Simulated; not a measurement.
# Zone-centre vibrations of KCl

Sylvite (KCl) in the cubic space group Fm3̄m, with a = 6.077 Å. The modes were computed with LDA from force constants that density-functional perturbation theory gave on 4 × 4 × 4 wavevectors (a plane-wave cutoff of 420 eV and 8 × 8 × 8 k-points), at the computed lattice constants. Each line is drawn with a width of 10 cm⁻¹, chosen for the plot; the lines are those of transverse modes, and the longitudinal ones of polar modes lie higher.

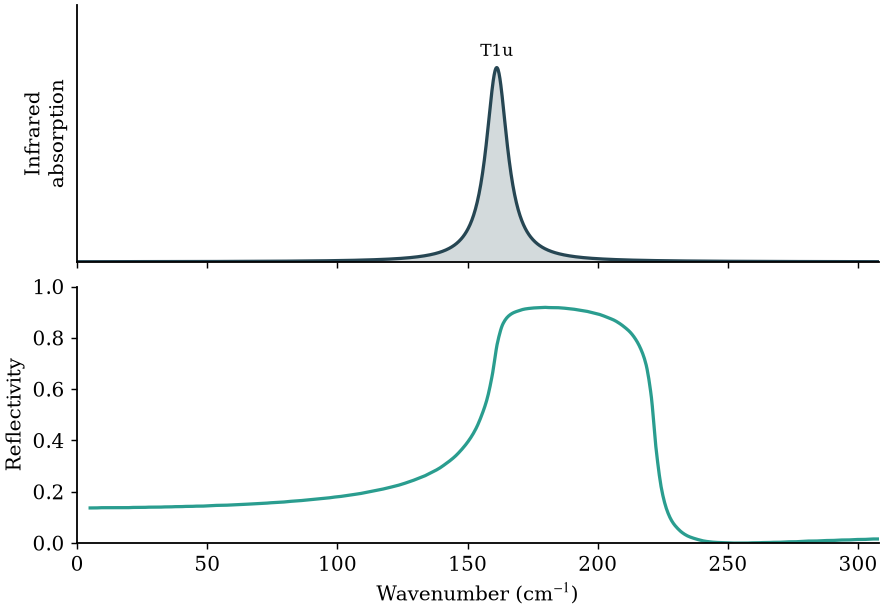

With two atoms in the primitive cell there are 3 optical modes. The two transverse ones lie at 161.2 cm⁻¹; the longitudinal one is lifted by its electric field. The vibrations raise the dielectric constant from 2.51 (electrons alone) to 4.74. By the Lyddane–Sachs–Teller relation the longitudinal partner of the single infrared mode then lies at 222 cm⁻¹. More than 80 % of the light is reflected from about 160 to 215 cm⁻¹: the reststrahlen band. The reflectivity treats each mode as an oscillator whose damping is assumed to be 2 % of its frequency.

Measured cost: 49 s on 4 threads of Arm Neoverse V2, shared host (DFPT phonons, LDA, KCl, 2 atoms, k-mesh 8×8×8, cutoff 420 eV, q-mesh 4×4×4).
